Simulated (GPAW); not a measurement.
Consider MgSe (F-43m).

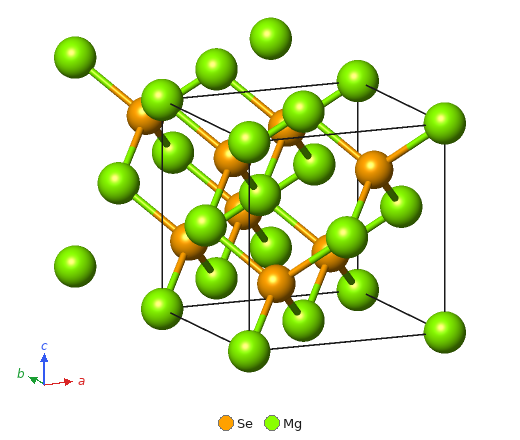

The structure (selenium orange, magnesium green). Bonds to atoms that aren't drawn are left out. 1×2×1 conventional cells are drawn. Some periodic images of atoms are drawn too.

```xyz
2
Lattice="0.0000 2.9689 2.9689 2.9689 0.0000 2.9689 2.9689 2.9689 0.0000" Properties=species:S:1:pos:R:3 pbc="T T T"
Se    4.4534    4.4534    4.4534
Mg    0.0000    0.0000    0.0000
```

Absorber: atom 2, with 4 Se at 2.57 Å (tetrahedral, site symmetry -43m). Method: GPAW, LDA, full core hole (charged cell), 8-atom cell with 5.9 Å between holes, 4×4×4 k points, dipole transitions, Gaussian full width 0.9 eV up to 4 eV, rising linearly to 3.5 eV at 25 eV.

Question: Where do the maxima of the Mg K edge fall?

Main maxima up to 24 eV above the zero (height): 2.6 eV (1.83), 4.7 eV (2.82), 7.3 eV (1.03), 11.4 eV (1.08) and 16.4 eV (0.84). A K edge sees empty p states on the absorber. The total-energy difference plus the lowest empty eigenvalue puts the zero at 1308.28 eV. One term is added: -12.89 eV, since the hole is spin-paired here and a spin-polarised one costs that much less in the free atom (computed apart). The photon energy is then 1295.39 eV. The tabulated edge of the element is 1303 eV. The functional and the charged cell's background leave an error in such absolute values: in the free atom LDA prices this hole 6.5 eV below PBE (computed apart), and PBE is itself good to a few eV.

The Mg K spectrum (energy from the lowest empty level; intensity scaled to a mean of 1 over the first 20 eV):

| E (eV) | intensity |
| --- | --- |
| -2.0 | 0.00 |
| -0.5 | 0.00 |
| 1.0 | 0.25 |
| 2.5 | 1.81 |
| 4.0 | 2.21 |
| 5.5 | 1.24 |
| 7.0 | 1.01 |
| 8.5 | 0.89 |
| 10.0 | 0.86 |
| 11.5 | 1.08 |
| 13.0 | 0.88 |
| 14.5 | 0.65 |
| 16.0 | 0.83 |
| 17.5 | 0.79 |
| 19.0 | 0.75 |
| 20.5 | 0.67 |
| 22.0 | 0.66 |
| 23.5 | 0.64 |
| 25.0 | 0.56 |
| 26.5 | 0.56 |
| 28.0 | 0.61 |
| 29.5 | 0.65 |
| 31.0 | 0.65 |

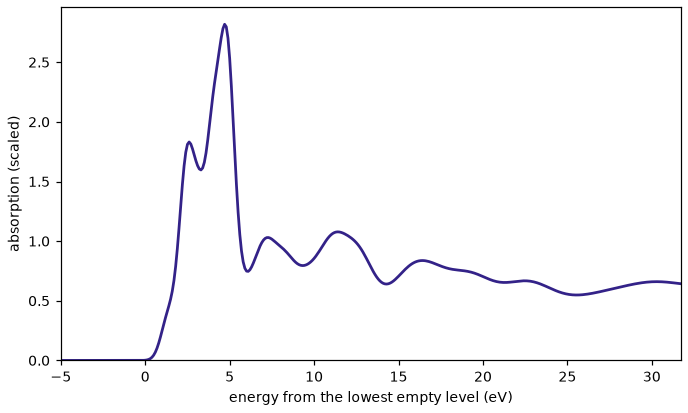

The Mg K edge.

The holes are only 5.9 Å apart, so the shape is probably not converged with cell size; no larger cell was run here. The mesh is coarse (0.26 Å⁻¹ between points), so small maxima may be mesh ripples. The structure is a computed Materials Project entry and may be a hypothetical form.

What the underlying runs cost (GPAW, LDA, MgSe, cutoff 430 eV), all on 2 MPI ranks of Arm Neoverse V1, shared host:

| run | atoms | k-mesh | spectrum's k-mesh | empty bands | core hole | wall time |
| --- | --- | --- | --- | --- | --- | --- |
| SCF | 2 | 7×7×7 | – | – | – | 6.5 s |
| core-level spectrum | 8 | 3×3×3 | 4×4×4 | 127 | FCH | 1.7 min |

[Banner, clock and machine lines of the logs are left out without a mark of their own.]

[Logs are printed without paths, hosts, clocks, repeated set-up lines and the standing remarks that a program may print on its own settings, such as how far it seeks lower states.]

[Hosts, paths, dates, database ids (printed as entryN), source tags and the programs' standing remarks are cut or masked in the printed files.]

[Lists of maxima count a maximum above −3 eV only where it reaches 4 % of the highest in the window and stands out from its surroundings by 2 % of it (1.5 % where it reaches 55 %); shoulders and weaker maxima are passed over, and of the rest the first, up to two pre-edge ones and the few strongest are named.]
